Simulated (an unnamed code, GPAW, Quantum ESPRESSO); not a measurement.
# The valence band of MgTe as photoemission sees it, part 6 of 7

Wanted: projected DOS of MgTe, weighted into photoemission and X-ray emission spectra, at several levels of theory.

unnamed code, Quantum ESPRESSO 7.5 and GPAW 26.7.0; DFT, PBE, plane-wave PAW, default files, scalar-relativistic (the session's first sound run).

So far. Step 4 (With LDA): At this level the gap is 2.32 eV on the path. Step 6 (Quantum ESPRESSO: self-consistent run): At this level the gap is 2.56 eV on the k-mesh of the self-consistent run, which can miss the band edges.

**9. Quantum ESPRESSO: bands**

Level of this step: DFT, PBE, plane waves, ultrasoft GBRV pseudopotentials, scalar-relativistic (Quantum ESPRESSO).

The bands are solved at chosen points on the fixed potential.

bands.in reads:

```
&control
  calculation = 'bands'
  prefix = 'pes'
  outdir = './tmp'
  pseudo_dir = './pp'
  verbosity = 'high'
/
&system
  ibrav = 0
  nat = 4
  ntyp = 2
  ecutwfc = 40.0
  ecutrho = 200.0
  occupations = 'smearing'
  nbnd = 28
  smearing = 'fd'
  degauss = 0.00147
/
&electrons
  conv_thr = 4e-09
  mixing_beta = 0.5
  electron_maxstep = 120
  diago_full_acc = .true.
/
ATOMIC_SPECIES
Te 127.6000 te_pbe_v1.uspp.F.UPF
Mg 24.3050 mg_pbe_v1.4.uspp.F.UPF
CELL_PARAMETERS angstrom
 4.520000000 0.000000000 0.000000000
 -2.260000000 3.914434825 0.000000000
 0.000000000 0.000000000 7.330000000
ATOMIC_POSITIONS crystal
Te 0.666666667 0.333333333 0.885000000
Te 0.333333333 0.666666667 0.385000000
Mg 0.666666667 0.333333333 0.500000000
Mg 0.333333333 0.666666667 0.000000000
K_POINTS crystal
93
 0.00000000 0.00000000 0.00000000 1
 0.05000000 0.00000000 0.00000000 1
 0.10000000 0.00000000 0.00000000 1
 0.15000000 0.00000000 0.00000000 1
 0.20000000 0.00000000 0.00000000 1
 0.25000000 0.00000000 0.00000000 1
 ! [... 85 more points ...]
 0.33333300 0.33333300 0.05000000 1
 0.33333300 0.33333300 0.00000000 1
```

Run with:

```
OMP_NUM_THREADS=1 mpirun -n 2 pw.x -nk 2 -in bands.in > bands.out
```

The program printed:

```text
[banner, memory and clock lines left out]
Program PWSCF v.7.5 starts

          URL

     Atomic positions and unit cell read from directory:
     ./tmp/pes.save/

     Message from routine setup:
     using ibrav=0 with symmetry is DISCOURAGED, use correct ibrav instead

     G-vector sticks info

     bravais-lattice index     =            0
     lattice parameter (alat)  =       8.5416  a.u.
     unit-cell volume          =     875.2015 (a.u.)^3
     number of atoms/cell      =            4
     number of atomic types    =            2
     number of electrons       =        32.00
     number of Kohn-Sham states=           28
     kinetic-energy cutoff     =      40.0000  Ry
     charge density cutoff     =     200.0000  Ry
     Exchange-correlation=  SLA  PW   PBX  PBC
                           (   1   4   3   4   0   0   0)

     celldm(1)=   8.541562  celldm(2)=   0.000000  celldm(3)=   0.000000
     celldm(4)=   0.000000  celldm(5)=   0.000000  celldm(6)=   0.000000

     crystal axes: (cart. coord. in units of alat)
               a(1) = (   1.000000   0.000000   0.000000 )
               a(2) = (  -0.500000   0.866025   0.000000 )
               a(3) = (   0.000000   0.000000   1.621681 )

     reciprocal axes: (cart. coord. in units 2 pi/alat)
               b(1) = (  1.000000  0.577350 -0.000000 )
               b(2) = (  0.000000  1.154701  0.000000 )
               b(3) = (  0.000000 -0.000000  0.616644 )

     PseudoPot. # 1 for Te read from file:
     ./pp/te_pbe_v1.uspp.F.UPF
     Pseudo is Ultrasoft + core correction, Zval =  6.0
     Generated by new atomic code, or converted to UPF format
     Using radial grid of  891 points,  5 beta functions with:
                l(1) =   0
                l(2) =   0
                l(3) =   1
                l(4) =   1
                l(5) =   2
     Q(r) pseudized with  6 coefficients,  rinner =    1.800   1.800   1.800
                                                       1.800   1.800

     PseudoPot. # 2 for Mg read from file:
     ./pp/mg_pbe_v1.4.uspp.F.UPF
     Pseudo is Ultrasoft, Zval = 10.0
     Generated by new atomic code, or converted to UPF format
     Using radial grid of  821 points,  7 beta functions with:
                l(1) =   0
                l(2) =   0
                l(3) =   0
                l(4) =   1
                l(5) =   1
                l(6) =   2
                l(7) =   2
     Q(r) pseudized with  8 coefficients,  rinner =    1.200   1.200   1.200
                                                       1.200   1.200

     atomic species   valence    mass     pseudopotential
     Te                6.00   127.60000     Te( 1.00)
     Mg               10.00    24.30500     Mg( 1.00)

     12 Sym. Ops. (no inversion) found ( 6 have fractional translation)

                                    s                        frac. trans.

      isym =  1     identity

 cryst.   s( 1) = (     1          0          0      )
                  (     0          1          0      )
                  (     0          0          1      )

 cart.    s( 1) = (  1.0000000  0.0000000  0.0000000 )
                  (  0.0000000  1.0000000  0.0000000 )
                  (  0.0000000  0.0000000  1.0000000 )

      isym =  2     180 deg rotation - cart. axis [0,0,1]

 cryst.   s( 2) = (    -1          0          0      )    f =(  0.0000000 )
                  (     0         -1          0      )       (  0.0000000 )
                  (     0          0          1      )       ( -0.5000000 )

 cart.    s( 2) = ( -1.0000000  0.0000000  0.0000000 )    f =(  0.0000000 )
                  (  0.0000000 -1.0000000  0.0000000 )       (  0.0000000 )
                  (  0.0000000  0.0000000  1.0000000 )       ( -0.8108407 )

      isym =  3      60 deg rotation - cryst. axis [0,0,1]

 cryst.   s( 3) = (     1          1          0      )    f =( -0.0000000 )
                  (    -1          0          0      )       (  0.0000000 )
                  (     0          0          1      )       ( -0.5000000 )

 cart.    s( 3) = (  0.5000000 -0.8660254  0.0000000 )    f =( -0.0000000 )
                  (  0.8660254  0.5000000  0.0000000 )       (  0.0000000 )
                  (  0.0000000  0.0000000  1.0000000 )       ( -0.8108407 )

      isym =  4      60 deg rotation - cryst. axis [0,0,-1]

 cryst.   s( 4) = (     0         -1          0      )    f =( -0.0000000 )
                  (     1          1          0      )       (  0.0000000 )
                  (     0          0          1      )       ( -0.5000000 )

 cart.    s( 4) = (  0.5000000  0.8660254  0.0000000 )    f =( -0.0000000 )
                  ( -0.8660254  0.5000000  0.0000000 )       (  0.0000000 )
                  (  0.0000000  0.0000000  1.0000000 )       ( -0.8108407 )

      isym =  5     120 deg rotation - cryst. axis [0,0,1]

 cryst.   s( 5) = (     0          1          0      )
                  (    -1         -1          0      )
                  (     0          0          1      )

 cart.    s( 5) = ( -0.5000000 -0.8660254  0.0000000 )
                  (  0.8660254 -0.5000000  0.0000000 )
                  (  0.0000000  0.0000000  1.0000000 )

      isym =  6     120 deg rotation - cryst. axis [0,0,-1]

 cryst.   s( 6) = (    -1         -1          0      )
                  (     1          0          0      )
                  (     0          0          1      )

 cart.    s( 6) = ( -0.5000000  0.8660254  0.0000000 )
                  ( -0.8660254 -0.5000000  0.0000000 )
                  (  0.0000000  0.0000000  1.0000000 )

      isym =  7     inv. 180 deg rotation - cart. axis [0,1,0]

 cryst.   s( 7) = (     1          0          0      )    f =( -0.0000000 )
                  (    -1         -1          0      )       (  0.0000000 )
                  (     0          0          1      )       ( -0.5000000 )

 cart.    s( 7) = (  1.0000000  0.0000000  0.0000000 )    f =( -0.0000000 )
                  (  0.0000000 -1.0000000  0.0000000 )       (  0.0000000 )
                  (  0.0000000  0.0000000  1.0000000 )       ( -0.8108407 )

      isym =  8     inv. 180 deg rotation - cart. axis [1,0,0]

 cryst.   s( 8) = (    -1          0          0      )
                  (     1          1          0      )
                  (     0          0          1      )

 cart.    s( 8) = ( -1.0000000  0.0000000  0.0000000 )
                  (  0.0000000  1.0000000  0.0000000 )
                  (  0.0000000  0.0000000  1.0000000 )

      isym =  9     inv. 180 deg rotation - cryst. axis [1,-1,0]

 cryst.   s( 9) = (     0          1          0      )    f =( -0.0000000 )
                  (     1          0          0      )       (  0.0000000 )
[...]
k(   15) = (   0.4333332   0.4041450   0.0000000), wk =   0.0215054
        k(   16) = (   0.4166665   0.4330124   0.0000000), wk =   0.0215054
[...]
cryst. coord.
[...]
k(   86) = (   0.3333330   0.3333330   0.3500000), wk =   0.0215054
        k(   87) = (   0.3333330   0.3333330   0.3000000), wk =   0.0215054
        k(   88) = (   0.3333330   0.3333330   0.2500000), wk =   0.0215054
        k(   89) = (   0.3333330   0.3333330   0.2000000), wk =   0.0215054
        k(   90) = (   0.3333330   0.3333330   0.1500000), wk =   0.0215054
        k(   91) = (   0.3333330   0.3333330   0.1000000), wk =   0.0215054
        k(   92) = (   0.3333330   0.3333330   0.0500000), wk =   0.0215054
        k(   93) = (   0.3333330   0.3333330   0.0000000), wk =   0.0215054

     Dense  grid:    41853 G-vectors     FFT dimensions: (  40,  40,  64)

     Smooth grid:    29971 G-vectors     FFT dimensions: (  36,  36,  60)

     The potential is recalculated from file :
     ./tmp/pes.save/charge-density

     Starting wfcs are   18 randomized atomic wfcs +   10 random wfcs

     Band Structure Calculation
     Davidson diagonalization with overlap

     Computing kpt #:     1  of    47 on this pool

     Computing kpt #:     2  of    47 on this pool

     Computing kpt #:     3  of    47 on this pool

     Computing kpt #:     4  of    47 on this pool

     Computing kpt #:     5  of    47 on this pool

     Computing kpt #:     6  of    47 on this pool

     Computing kpt #:     7  of    47 on this pool

     Computing kpt #:     8  of    47 on this pool

     Computing kpt #:     9  of    47 on this pool

     Computing kpt #:    10  of    47 on this pool

     Computing kpt #:    11  of    47 on this pool

     Computing kpt #:    12  of    47 on this pool

     Computing kpt #:    13  of    47 on this pool

     Computing kpt #:    14  of    47 on this pool

     Computing kpt #:    15  of    47 on this pool

     Computing kpt #:    16  of    47 on this pool

[...]
Computing kpt #:    40  of    47 on this pool

     Computing kpt #:    41  of    47 on this pool

     Computing kpt #:    42  of    47 on this pool

     Computing kpt #:    43  of    47 on this pool

     Computing kpt #:    44  of    47 on this pool

     Computing kpt #:    45  of    47 on this pool

     Computing kpt #:    46  of    47 on this pool

     Computing kpt #:    47  of    47 on this pool

     ethr =  1.25E-11,  avg # of iterations = 49.8

     End of band structure calculation

          k = 0.0000 0.0000 0.0000 (  3753 PWs)   bands (ev):

   -71.8358 -71.8358 -38.6094 -38.6088 -38.6046 -38.6046 -38.6045 -38.6045
    -7.1434  -6.4878  -0.0958   2.6568   2.6568   3.1597   3.1597   3.3131
     5.8695   6.1919   8.4754   8.4754   8.8914   9.4471   9.4471  10.4963
    10.4963  11.5851  11.6687  12.4343

          k = 0.0500 0.0289 0.0000 (  3755 PWs)   bands (ev):

   -71.8358 -71.8358 -38.6094 -38.6088 -38.6046 -38.6046 -38.6045 -38.6045
    -7.1316  -6.4809  -0.0791   2.5487   2.6303   3.0373   3.1504   3.3014
     5.9961   6.3068   8.4062   8.5234   8.9289   9.3989   9.5119  10.3074
    10.4368  11.4517  11.8025  12.5459

          k = 0.1000 0.0577 0.0000 (  3757 PWs)   bands (ev):

   -71.8358 -71.8358 -38.6094 -38.6089 -38.6046 -38.6046 -38.6045 -38.6045
    -7.0968  -6.4610  -0.0298   2.2680   2.5576   2.7322   3.1213   3.2647
     6.3037   6.5889   8.2649   8.6589   8.9938   9.3157   9.6986   9.9290
    10.3069  11.1288  12.2900  12.8400

          k = 0.1500 0.0866 0.0000 (  3769 PWs)   bands (ev):

   -71.8358 -71.8358 -38.6094 -38.6089 -38.6046 -38.6046 -38.6046 -38.6045
    -7.0407  -6.4303   0.0496   1.8988   2.3445   2.4541   3.0724   3.2006
     6.6638   6.8680   8.2132   8.8482   8.8856   9.4364   9.5574   9.9634
    10.2315  10.8663  12.8245  13.1216

          k = 0.2000 0.1155 0.0000 (  3753 PWs)   bands (ev):

   -71.8358 -71.8358 -38.6093 -38.6089 -38.6047 -38.6046 -38.6046 -38.6045
    -6.9661  -6.3923   0.1532   1.5104   1.9393   2.3362   3.0076   3.1059
     6.9384   6.9747   8.3974   8.6610   9.0086   9.3163   9.7590  10.1282
    10.4898  10.6948  12.8814  13.7084

          k = 0.2500 0.1443 0.0000 (  3737 PWs)   bands (ev):

   -71.8358 -71.8358 -38.6093 -38.6089 -38.6048 -38.6047 -38.6046 -38.6045
[...]
10.6941  10.9683  12.6546  13.8421

          k = 0.3000 0.1732 0.0000 (  3723 PWs)   bands (ev):

[...]
11.0347  11.5295  12.4086  13.5172

          k = 0.3500 0.2021 0.0000 (  3733 PWs)   bands (ev):

[...]
11.4514  12.1410  12.4317  13.2130

          k = 0.4000 0.2309 0.0000 (  3719 PWs)   bands (ev):

[...]
12.1255  12.7648  12.9161  13.0825

          k = 0.4500 0.2598 0.0000 (  3724 PWs)   bands (ev):

[...]
12.8151  13.2460  13.3376  13.5411

          k = 0.5000 0.2887 0.0000 (  3738 PWs)   bands (ev):

[...]
13.1970  13.5481  13.7409  13.8915

          k = 0.4833 0.3175 0.0000 (  3718 PWs)   bands (ev):

[...]
13.0526  13.4744  13.5535  14.0229

          k = 0.4667 0.3464 0.0000 (  3724 PWs)   bands (ev):

[...]
12.7498  13.3458  13.3587  13.9652

          k = 0.4500 0.3753 0.0000 (  3714 PWs)   bands (ev):

[...]
12.4159  13.2170  13.2320  13.6919

          k = 0.4333 0.4041 0.0000 (  3724 PWs)   bands (ev):

[...]
12.0876  13.0575  13.2184  13.4077

          k = 0.4167 0.4330 0.0000 (  3720 PWs)   bands (ev):

[...]
11.7765  12.8922  12.9773  13.4883

[...]
12.9606  13.6073  13.7838  13.9143

          k = 0.5000 0.2887 0.0308 (  3722 PWs)   bands (ev):

[...]
13.1351  13.5624  13.7512  13.8972

          k = 0.5000 0.2887 0.0000 (  3738 PWs)   bands (ev):

[...]
13.1970  13.5481  13.7409  13.8915

          k = 0.3333 0.5773 0.3083 (  3726 PWs)   bands (ev):

[...]
11.2836  11.2836  14.3555  14.3555

          k = 0.3333 0.5773 0.2775 (  3726 PWs)   bands (ev):

[...]
11.2923  11.2923  14.1922  14.1922

          k = 0.3333 0.5773 0.2467 (  3720 PWs)   bands (ev):

[...]
7.2683   7.2683   7.8980   8.8867   9.9066   9.9066  10.6600  10.6611
    11.3167  11.3167  13.8363  13.8363

          k = 0.3333 0.5773 0.2158 (  3720 PWs)   bands (ev):

   -71.8358 -71.8358 -38.6091 -38.6091 -38.6049 -38.6049 -38.6048 -38.6047
    -6.3251  -6.3251   0.1959   0.1959   0.9364   1.3851   2.4567   2.4567
     7.4252   7.4252   7.6537   9.0658   9.8845   9.8845  10.7271  10.7950
    11.3517  11.3517  13.4230  13.4230

          k = 0.3333 0.5773 0.1850 (  3720 PWs)   bands (ev):

   -71.8358 -71.8358 -38.6091 -38.6091 -38.6049 -38.6049 -38.6048 -38.6047
    -6.3259  -6.3259   0.2422   0.2422   0.8794   1.4633   2.3467   2.3467
     7.4283   7.6320   7.6320   9.1918   9.8568   9.8568  10.8015  11.0086
    11.3879  11.3879  13.0047  13.0047

          k = 0.3333 0.5773 0.1542 (  3723 PWs)   bands (ev):

   -71.8358 -71.8358 -38.6091 -38.6091 -38.6049 -38.6049 -38.6048 -38.6047
[... further rows ...]
```

Numbers from this step:

```
gap on the path              : 2.556 eV
least direct gap on the path : 2.556 eV
```

The electronic bands at the labelled points (eV, zero at the valence-band maximum; v1 is the highest filled band, c1 the lowest empty one):

```csv
point,v4,v3,v2,v1,c1,c2,c3,c4
Γ,-0.66,-0.15,-0.15,0.00,2.56,2.88,5.16,5.16
M,-2.09,-1.42,-1.08,-0.61,2.98,3.80,4.24,5.45
K,-2.60,-1.58,-1.51,-1.51,3.42,5.78,5.78,6.04
Γ,-0.66,-0.15,-0.15,0.00,2.56,2.88,5.16,5.16
A,-0.42,-0.42,-0.42,-0.42,3.43,3.43,5.40,5.40
L,-1.06,-1.06,-0.97,-0.97,3.14,3.14,4.10,4.10
H,-2.17,-2.17,-0.69,-0.69,3.82,3.82,5.10,5.10
A,-0.42,-0.42,-0.42,-0.42,3.43,3.43,5.40,5.40
jump to L,-1.06,-1.06,-0.97,-0.97,3.14,3.14,4.10,4.10
M,-2.09,-1.42,-1.08,-0.61,2.98,3.80,4.24,5.45
jump to H,-2.17,-2.17,-0.69,-0.69,3.82,3.82,5.10,5.10
K,-2.60,-1.58,-1.51,-1.51,3.42,5.78,5.78,6.04
```

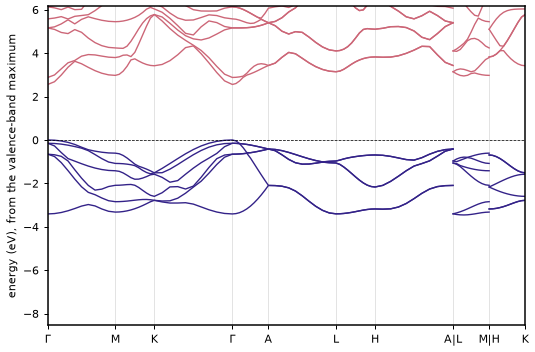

Electronic bands along the path; lines of filled and empty bands in two colours.

On this path the gap is direct, 2.56 eV, with the valence top at Γ and the conduction bottom at Γ.

(Part 6 of 7 ends here.)

[Logs are printed without paths, hosts, clocks, repeated set-up lines and the standing remarks that a program may print on its own settings, such as how far it seeks lower states.]

[Hosts, paths, dates, database ids (printed as entryN), source tags and the programs' standing remarks are cut or masked in the printed files.]

[Maps of the electrostatic potential energy from the unnamed code leave out the sawtooth potential of an applied field or a dipole correction, so their vacuum need not be flat; work functions include it.]

[Peak lists hold at most the 14 tallest peaks of each spectrum; further lines can be left out.]
